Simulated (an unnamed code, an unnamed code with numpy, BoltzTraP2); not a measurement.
# TlCl: |S| of holes against n = N_ionised, fitted and tested on a withheld row

The database entry behind the starting cell differs from later determinations by our own check (0.1 to 0.3 % short, probably kX units), so it need not match the best structure at ambient conditions.

System: TlCl, 1 Tl and 1 Cl in the cell, space group Pm-3m. Cell as run: a = 3.694, b = 3.694, c = 3.694 Å, angles 90.0, 90.0, 90.0°, 2 atoms. From the study “TlCl: polar coupling, polarons and model mobilities”.

Method: DFT LDA, scalar-relativistic, plane waves, PAW (unnamed code). Settings shared by all rows: cutoff 420 eV. The relaxation-time mobilities include in-scattering, computed again from the inputs after a first pass without it. The continuum model cannot tell whether a carrier traps itself on a few atoms, as holes do in many halides and oxides. Two models stand side by side: the polaron model dresses the carrier and counts polar modes alone, while the relaxation-time model keeps the bare mass and adds acoustic and impurity scattering, so their mobilities need not agree. Hellwarth's formula also reads low where kT is well under the phonon energy, by about 3kT/2ħω. These are closed-form models on parabolic, isotropic bands, good for trends.

Parabolic valleys; elastic rates added, polar scattering with in-scattering (Rode's ladder).

Results; the value marked ? is withheld:

| n = N_ionised (cm⁻³) | \|S\| of holes (μV/K) |
| --- | --- |
| 1.000e15 | ? |
| 1.000e16 | 851 |
| 1.000e17 | 653 |
| 1.000e18 | 456 |
| 1.000e19 | 268 |
| 1.000e20 | 105 |

Q: What |S| of holes should the row at n = N_ionised = 1.000e15 cm⁻³ hold? Fit a suitable law to the other rows.

**Law.** For a non-degenerate semiconductor the Seebeck coefficient moves by (k/e) ln 10 = 198 μV/K for each decade of carriers, a straight line in log10 n. Only rows with |S| over 200 μV/K (a picked bound, near the onset of degeneracy) and past any maximum of |S| are used. In symbols, S = c0 + c1 log10 n, with |S| of holes in μV/K.

**Fit.** Least squares on 4 rows: the means are 17.5 for log10 n and 557 for the value; the sums about the means are Sxx = 5 and Sxy = -973. So c1 = Sxy/Sxx = -194.6 and c0 = 557 − c1 × 17.5 = 3962.5.

| n = N_ionised (cm⁻³) | log10 n | computed | fit | computed − fit |
| --- | --- | --- | --- | --- |
| 1.000e16 | 16 | 851 | 848.9 | 2.1 |
| 1.000e17 | 17 | 653 | 654.3 | -1.3 |
| 1.000e18 | 18 | 456 | 459.7 | -3.7 |
| 1.000e19 | 19 | 268 | 265.1 | 2.9 |

The slope is -195 μV/K a decade, 98 % of the non-degenerate 198.

**Prediction.** At n = N_ionised = 1.000e15 cm⁻³, log10 n = 15, so the law predicts 1043.5 μV/K. The computed value is 1049 μV/K, 5.5 above the prediction (0.5 % of it). The row lies beyond the fitted rows, so this is an extrapolation. The miss is 2.1 times the rms residual of the fit, 2.7.

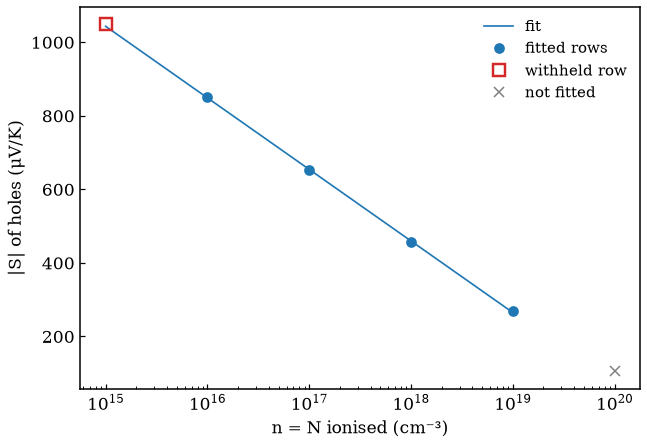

The rows, the fitted law and the withheld row.

Wall times in the study that this comes from, which may hold more runs than are used here (LDA, TlCl, 2 atoms), all on 2 threads of Arm Neoverse V1, shared host:

| program | run | k-mesh | cutoff | dense mesh | runs | wall time |
| --- | --- | --- | --- | --- | --- | --- |
| unnamed code | SCF | 6×6×6 | 420 eV | – | 2 | 0.68 to 0.95 s each |
| unnamed code | cell relaxation | 8×8×8 | 420 eV | – | 3 | 2 to 5 s each |
| unnamed code | SCF, dense-mesh levels and bands, from a saved state | 8×8×8 | 420 eV | 18×18×18 | 1 | 4.9 s |
| unnamed code | SCF and states at listed k-points, from a saved state | 8×8×8 | 420 eV | – | 1 | 3.8 s |
| BoltzTraP2 | BoltzTraP2 interpolation and integration | – | – | 18×18×18 | 1 | 5.8 s |
| unnamed code | SCF and states at listed k-points | 6×6×6 | 420 eV | – | 6 | 1.1 to 1.7 s each |
| unnamed code | DFPT phonons | 8×8×8 | 420 eV | – | 1 | 20 s |

[Hosts, paths, dates, database ids (printed as entryN), source tags and the programs' standing remarks are cut or masked in the printed files.]
